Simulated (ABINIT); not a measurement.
# NaHO: electron bands

NaHO in the tetragonal space group P4/nmm, with a = 4.410 Å and c = 3.215 Å. The plot shows bands computed with LDA in ABINIT (a plane-wave cutoff of 1034 eV). Dots are the computed points. Zero is the top of the valence band.

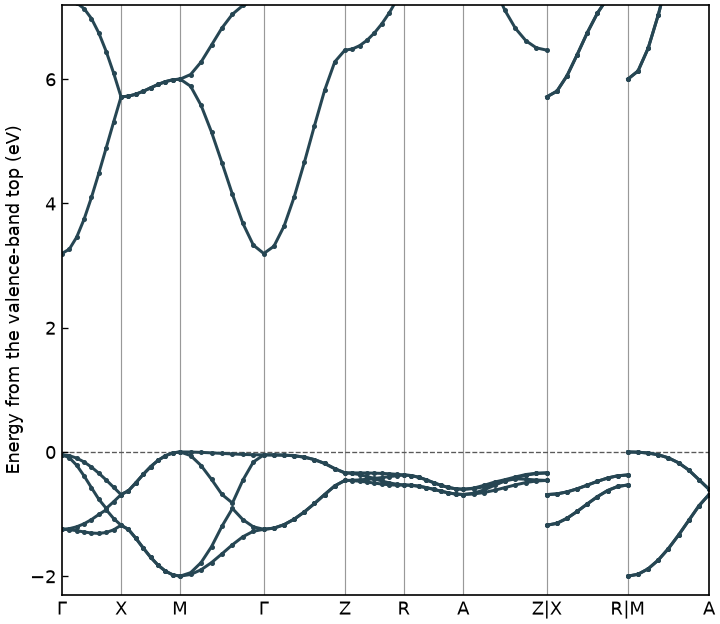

Along this path the valence-band top lies at M and the conduction-band bottom at Γ. That makes an indirect gap of 3.19 eV. Vertical transitions start at 3.24 eV, at Γ. The uppermost set of filled bands, four in number, spans 2.0 eV on these lines. LDA as a rule gives too small a gap, so the measured one is probably larger. The run says nothing on whether this crystal structure is the stable one.

| point | highest filled (eV) | lowest empty (eV) | difference (eV) |
| --- | --- | --- | --- |
| Γ | −0.05 | 3.19 | 3.24 |
| X | −0.69 | 5.72 | 6.40 |
| M | 0.00 | 6.00 | 6.00 |
| Z | −0.34 | 6.47 | 6.80 |
| R | −0.37 | 7.51 | 7.88 |
| A | −0.60 | 8.48 | 9.08 |

Some of these levels lie outside the frame of the plot.

Wall times in the study that this comes from, which may hold more runs than are used here (ABINIT, LDA, NaHO, 6 atoms, cutoff 38 Ha), all on 4 MPI ranks of Arm Neoverse V2, shared host:

| run | k-mesh | wall time |
| --- | --- | --- |
| SCF | 6×6×6 | 33 s |
| bands | – | 21 s |

Each time is that of one step. Some steps read the files of earlier runs, which need not all be listed here.
